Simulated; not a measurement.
**TiC: antiphase boundaries**

This session works out the energy of an antiphase boundary, starting from TiC.

The COD entry's cell or inner coordinates are ideal or old and differ from later refinements, so a difference from it is no clean test against experiment.

Program: an electronic-structure code. Level of theory: DFT PBE, scalar-relativistic, plane waves, PAW. These are calculated values, not measurements.

1 further run of the same task is left out (set aside as unsound or not needed).

## Step 1: The starting structure

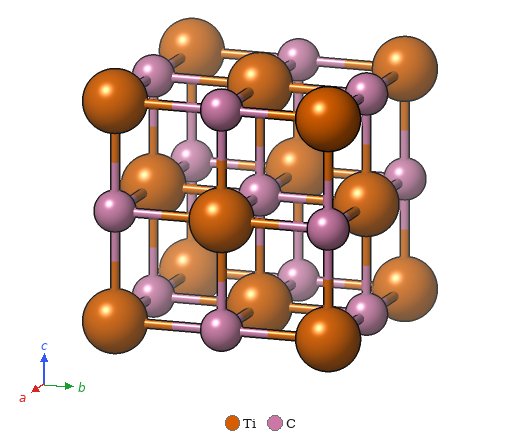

The starting structure, seen slightly off an axis (titanium orange, carbon pink). Atoms on the faces are drawn again on the opposite ones. The cell drawn here is the conventional one.

Structure file:

```cif
data_structure
_symmetry_space_group_name_H-M 'Fm-3m'
_symmetry_Int_Tables_number 225
_cell_length_a 4.3328
_cell_length_b 4.3328
_cell_length_c 4.3328
_cell_angle_alpha 90.000
_cell_angle_beta 90.000
_cell_angle_gamma 90.000
_cell_volume 81.34
loop_
_atom_site_label
_atom_site_type_symbol
_atom_site_symmetry_multiplicity
_atom_site_Wyckoff_symbol
_atom_site_fract_x
_atom_site_fract_y
_atom_site_fract_z
_atom_site_occupancy
Ti1 Ti 4 a 0.00000 0.00000 0.00000 1
C1 C 4 b 0.50000 0.00000 0.00000 1
```

This cell was relaxed beforehand with the same method: volume 10.17 Å³/atom, gap on the mesh none (metal).

## Step 2: The bulk in the plane's own cell

The same crystal, re-cut so that c stands normal to the (001) plane; its mesh matches that of the cells to come, so errors of the mesh cancel.

File input.yaml:

```yaml
crystal:
  lattice:
    - [3.0637674448, 0.0, 0.0]
    - [0.0, 3.0637674448, 0.0]
    - [0.0, 0.0, 4.3328214725]
  atoms:
    - { symbol: Ti, position: [0.0, 0.0, 0.0] }
    - { symbol: Ti, position: [0.5, 0.5, 0.5] }
    - { symbol: C, position: [0.0, 0.0, 0.5] }
    - { symbol: C, position: [0.5, 0.5, 0.0] }
basis:
  ecutwfc: 420
kpoints:
  mp_grid: { grid: [12, 12, 8] }
hamiltonian:
  xc: pbe
scf:
  occupations: { method: gaussian, width: 0.1 }
output:
  forces: true
  stress: true
  eigenvalues: true
```

Launch:

```
$ dft run input.yaml --threads 2 --pin off --max-ram 5120MiB --backend cpu --events-out ev --progress --plain --runs-dir out
```

Output, cut to the lines that bear on the results:

```text
Warning: RAYON_NUM_THREADS=2 ignored (pool sized by the plan → 2); use --threads N
[...]
Pseudopotentials: kind: paw
Pseudopotential: Ti, paw, valence charge 12, recommended cutoff 420 eV (normal), Ti.paw
Pseudopotential: C, paw, valence charge 4, recommended cutoff 420 eV (normal), C.paw
Functional definition: PBE
[...]
Crystal: 4 atoms, lattice volume = 40.671 Å³
Basis set: ecut = 420 eV, 799 PW (Γ), exchange–correlation on 48×48×60 points (8 copies of the dense FFT grid, shifted against one another)
Bands: 20, of which v1, the nominal top of the filled ones, is band 16 counted from 1 (15 counted from 0)
Symmetry: 32 space group operations
Space group: Fm-3m (ITA 225), of the structure as read, at distance tolerance 3.4e-5 Å
k-points: 140 of 1152
[...]
SCF iter   1: F=—  HF=-5504.547149 eV  |F-HF|=—  |Δ(HF+E_count)|=         —  Δρ=3.69e-3  dr2=3.79e-3  ethr=1.77e-3  ⟨swp⟩=4.6  Hψ=10672  notcnv=0
[...]
SCF iter   6: F=-5504.546407 eV  HF=-5504.546407 eV  |F-HF|=6.38e-10  |Δ(HF+E_count)|=   2.67e-8  Δρ=1.96e-6  dr2=5.82e-10  ethr=1.17e-10  ⟨swp⟩=2.0  Hψ=8596  notcnv=0
[...]
SCF converged after 6 iterations
Free energy (F): -5504.546407 eV
[...]
E sigma→0 (E₀):  -5504.545119 eV
Entropy (-TS):   -0.002577 eV (-0.644 meV/atom)
Fermi energy:    14.704609 eV
[...]
--- Forces (eV/Å), atoms counted from 1 ---
  atom   1  Ti     0.00000000    -0.00000000    -0.00000000
  atom   2  Ti     0.00000000    -0.00000000    -0.00000000
  atom   3  C      0.00000000     0.00000000    -0.00000000
  atom   4  C      0.00000000    -0.00000000    -0.00000000
[...]
--- Stress (GPa, compression-positive) ---
        0.012694       0.000000      -0.000000
        0.000000       0.012694      -0.000000
       -0.000000      -0.000000       0.024528
  P = ⅓ Tr σ = 0.0166 GPa (0.166 kbar)
--- Band table (eV; the first three rows and the last of 140) ---
  k-point 0: bands = ["-41.8730", "-41.7757", "-18.3421", "-18.0763", "-18.0763", "-17.9080", "-17.9080", "-17.9066", "2.2813", "4.5628", "11.2479", "13.0644", "14.6390", "14.6390", "15.3746", "15.3757", "15.3757", "16.3504", "16.3504", "16.3519"]
[...]
```

Wall time 3.1 s (2 threads of Arm Neoverse V1, shared host); peak memory 0.38 GiB.

## Step 3: The bulk in the plane's own cell

The same crystal, re-cut to the cell of the runs to come, so that errors of the mesh cancel.

Changes to input.yaml since step 2:

```diff
@@ -13,3 +13,3 @@
 kpoints:
-  mp_grid: { grid: [12, 12, 8] }
+  mp_grid: { grid: [21, 21, 16] }
 hamiltonian:
```

Launch:

```
$ dft run input.yaml --threads 2 --pin off --max-ram 5120MiB --backend cpu --events-out ev --progress --plain --runs-dir out
```

Output, cut to the lines that bear on the results:

```text
Warning: RAYON_NUM_THREADS=2 ignored (pool sized by the plan → 2); use --threads N
[...]
[... 4 set-up lines as earlier in the session ...]
[...]
Crystal: 4 atoms, lattice volume = 40.671 Å³
Basis set: ecut = 420 eV, 799 PW (Γ), exchange–correlation on 48×48×60 points (8 copies of the dense FFT grid, shifted against one another)
Bands: 20, of which v1, the nominal top of the filled ones, is band 16 counted from 1 (15 counted from 0)
[... 2 set-up lines as earlier in the session ...]
k-points: 594 of 7056
[...]
SCF iter   1: F=—  HF=-5504.546414 eV  |F-HF|=—  |Δ(HF+E_count)|=         —  Δρ=3.70e-3  dr2=3.80e-3  ethr=1.77e-3  ⟨swp⟩=4.6  Hψ=45073  notcnv=0
[...]
SCF converged after 6 iterations
Free energy (F): -5504.545680 eV
[...]
E sigma→0 (E₀):  -5504.544311 eV
Entropy (-TS):   -0.002738 eV (-0.685 meV/atom)
Fermi energy:    14.676704 eV
[...]
--- Forces (eV/Å), atoms counted from 1 ---
  atom   1  Ti     0.00000000    -0.00000000    -0.00000000
  atom   2  Ti     0.00000000    -0.00000000    -0.00000000
  atom   3  C      0.00000000    -0.00000000    -0.00000000
  atom   4  C      0.00000000    -0.00000000    -0.00000000
[...]
--- Stress (GPa, compression-positive) ---
        0.009119       0.000000      -0.000000
        0.000000       0.009119      -0.000000
       -0.000000      -0.000000       0.038188
  P = ⅓ Tr σ = 0.0188 GPa (0.188 kbar)
--- Band table (eV; the first three rows and the last of 594) ---
  k-point 0: bands = ["-41.8729", "-41.7757", "-18.3432", "-18.0757", "-18.0757", "-17.9077", "-17.9074", "-17.9074", "2.2813", "4.5629", "11.2470", "13.0652", "14.6395", "14.6395", "15.3753", "15.3753", "15.3756", "16.3506", "16.3510", "16.3510"]
[...]
```

Wall time 16 s (2 threads of Arm Neoverse V1, shared host); peak memory 0.65 GiB.

## Step 4: Building the (001) antiphase boundary, species swapped

The upper half of the cell takes the other sublattice, which makes two boundaries. Atoms and height relax; energies count from the bulk on a matched mesh, -1376.1363 eV an atom.

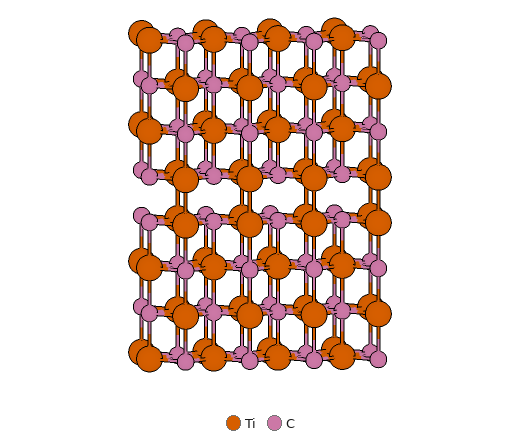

As built, seen nearly along the a axis (titanium orange, carbon pink). 2×4×1 cells are drawn, without the box.

## Step 5: Relaxation

File input.yaml:

```yaml
crystal:
  lattice:
    - [3.0637674448, 0.0, 0.0]
    - [0.0, 3.0637674448, 0.0]
    - [0.0, 0.0, 17.3312858899]
  atoms:
    - { symbol: Ti, position: [0.0, 0.0, 0.0] }
    - { symbol: Ti, position: [0.5, 0.5, 0.125] }
    - { symbol: C, position: [0.0, 0.0, 0.125] }
    - { symbol: C, position: [0.5, 0.5, 0.0] }
    - { symbol: Ti, position: [0.0, 0.0, 0.25] }
    - { symbol: Ti, position: [0.5, 0.5, 0.375] }
    - { symbol: C, position: [0.0, 0.0, 0.375] }
    - { symbol: C, position: [0.5, 0.5, 0.25] }
    - { symbol: C, position: [0.0, 0.0, 0.5] }
    - { symbol: C, position: [0.5, 0.5, 0.625] }
    - { symbol: Ti, position: [0.0, 0.0, 0.625] }
    - { symbol: Ti, position: [0.5, 0.5, 0.5] }
    - { symbol: C, position: [0.0, 0.0, 0.75] }
    - { symbol: C, position: [0.5, 0.5, 0.875] }
    - { symbol: Ti, position: [0.0, 0.0, 0.875] }
    - { symbol: Ti, position: [0.5, 0.5, 0.75] }
basis:
  ecutwfc: 420
kpoints:
  mp_grid: { grid: [12, 12, 2] }
hamiltonian:
  xc: pbe
scf:
  occupations: { method: gaussian, width: 0.1 }
output:
  forces: true
  stress: true
  eigenvalues: true
  populations: true
relax:
  adjacent_minimum: "off"
  f_tol: 0.02
  max_steps: 45
  cell: { fix: [a, b, alpha, beta, gamma], stress_tol: 0.1 }
```

Launch:

```
$ dft run input.yaml --threads 2 --pin off --max-ram 5120MiB --backend cpu --events-out ev --progress --plain --runs-dir out
```

Output, cut to the lines that bear on the results:

```text
Warning: RAYON_NUM_THREADS=2 ignored (pool sized by the plan → 2); use --threads N
[...]
[... 4 set-up lines as earlier in the session ...]
[...]
Crystal: 16 atoms, lattice volume = 162.683 Å³
Basis set: ecut = 420 eV, 3201 PW (Γ), exchange–correlation on 48×48×240 points (8 copies of the dense FFT grid, shifted against one another)
Bands: 80, of which v1, the nominal top of the filled ones, is band 64 counted from 1 (63 counted from 0)
[... 1 set-up line as earlier in the session ...]
Space group: I4/mmm (ITA 139), of the structure as read, at distance tolerance 5.5e-5 Å
k-points: 56 of 288
[...]
SCF iter   1: F=—  HF=-22008.194910 eV  |F-HF|=—  |Δ(HF+E_count)|=         —  Δρ=1.61e-2  dr2=1.09e0  ethr=1.77e-3  ⟨swp⟩=4.0  Hψ=16497  notcnv=0
[...]
relax step  10: F+E_penalty+E_count = -22012.42708371 eV  Δ(F+E_penalty+E_count) = -7.598e-4 eV  max|allowed force component| = 2.266e-3 eV/Å  Δτ_max = 0.0041 Å  P = -0.250 GPa  Ω = 167.111 Å³  energy of the carried Pulay correction = -7.429e-3 eV  fix = [a, b, alpha, beta, gamma]  [...]
relax step  11: F+E_penalty+E_count = -22012.43612363 eV  Δ(F+E_penalty+E_count) = -9.040e-3 eV  max|allowed force component| = 2.700e-3 eV/Å  Δτ_max = 0.0000 Å  P = -0.188 GPa  Ω = 167.111 Å³  fix = [a, b, alpha, beta, gamma]  reactions: a -0.343, b -0.343 GPa  stress off target by [...]
relax step  12: F+E_penalty+E_count = -22012.43606090 eV  Δ(F+E_penalty+E_count) = +6.273e-5 eV  max|allowed force component| = 3.074e-3 eV/Å  Δτ_max = 0.0006 Å  P = -0.256 GPa  Ω = 167.173 Å³  energy of the carried Pulay correction = -9.872e-5 eV  fix = [a, b, alpha, beta, gamma]  [...]
SCF iter   2: F=—  HF=-22012.436110 eV  |F-HF|=—  |Δ(HF+E_count)|=   9.61e-6  Δρ=1.99e-6  dr2=2.95e-9  ethr=8.77e-12  ⟨swp⟩=3.6  Hψ=11157  notcnv=0
```

(Continued in part 2 of 2.)
